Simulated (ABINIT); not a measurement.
# Si: electron bands

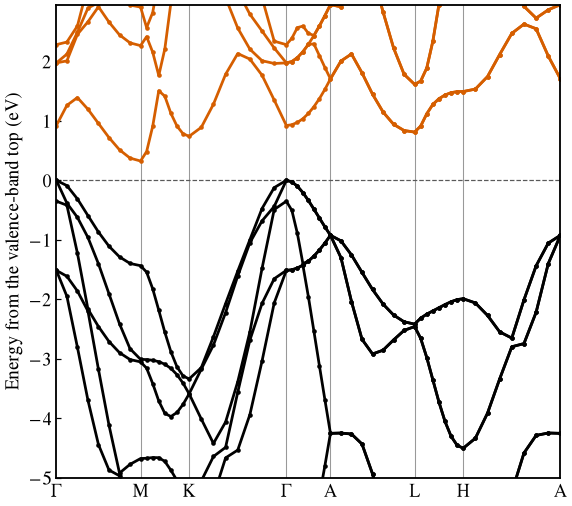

Si, hexagonal, space group P6₃/mmc (No. 194), with a = 3.831 Å and c = 6.333 Å. The bands below were calculated in ABINIT with the LDA functional (a plane-wave cutoff of 327 eV). Dots are the computed points. Zero is the top of the valence band.

Along this path the valence-band top lies at Γ and the conduction-band bottom at M. That makes an indirect gap of 0.33 eV. Vertical transitions start at 0.92 eV, at Γ. LDA as a rule gives too small a gap, so the measured one is probably larger. This is not the usual form of Si, which has the space group Fd3̄m.

Measured cost of this study's runs, whether or not they are used above (ABINIT, LDA, Si, 4 atoms, cutoff 12 Ha), all on 4 MPI ranks of Arm Neoverse V1, shared host:

| run | k-mesh | wall time |
| --- | --- | --- |
| SCF | 6×6×4 | 4 s |
| bands | – | 5.5 s |

Each time is that of one step. Some steps read the files of earlier runs, which need not all be listed here.
